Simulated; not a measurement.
# AlAs: Seebeck coefficient, conductivity and power factor with electrons

AlAs, cubic, space group F4̄3m (No. 216); a = 5.661 Å, at 300 K. Bands from Quantum ESPRESSO (PBE, 20 × 20 × 20 k-points) were interpolated to a fine mesh. The curves assume rigid bands and one relaxation time τ for all carriers.

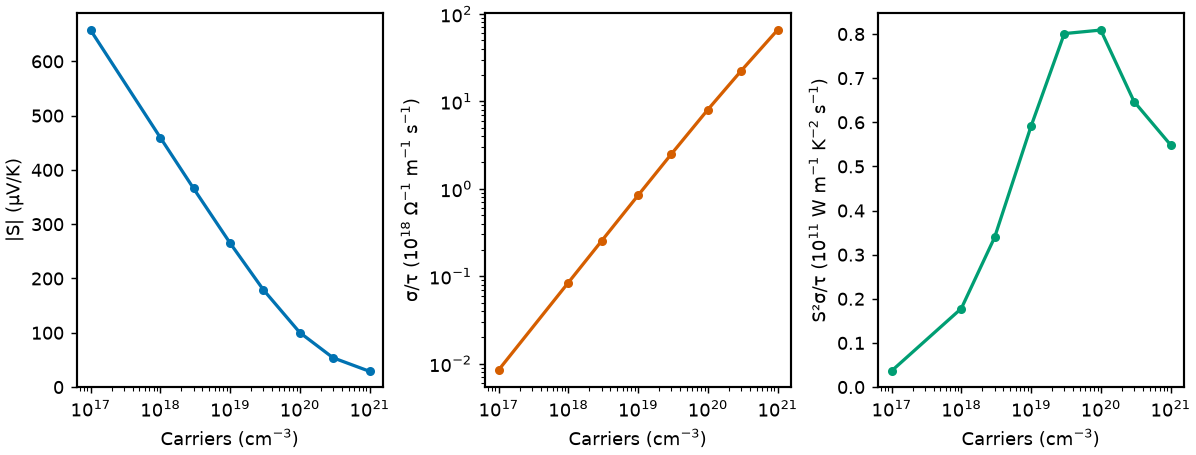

More electrons conduct better but lower |S|; S²σ weighs the two. Of the dopings shown, 10²⁰ cm⁻³ gives the largest S²σ/τ, 8.09 × 10¹⁰ W m⁻¹ K⁻² s⁻¹, with |S| = 100 µV/K. To turn this into a power factor one needs τ, which these bands don't give: with τ = 10 fs it would be 8.1 µW cm⁻¹ K⁻². Dopants may not dissolve in such amounts. The runs have no spin–orbit coupling.

Values given without a source come from calculations.

Wall times in the study that this comes from, which may hold more runs than are used here (Quantum ESPRESSO's pw.x, PBE, AlAs, 2 atoms, cutoff 84 Ry), all on 8 MPI ranks of Arm Neoverse N1, shared host:

| run | k-mesh | dense mesh | wall time |
| --- | --- | --- | --- |
| SCF | 6×6×6 | – | 7.3 s |
| SCF | 8×8×8 | – | 14 s |
| states at fixed density | 20×20×20 | 20×20×20 | 73 s |
| bands at fixed density | – | – | 67 s |

Each time is that of one step. Some steps read the files of earlier runs, which need not all be listed here.

[This study's Quantum ESPRESSO runs used version 7.5.]
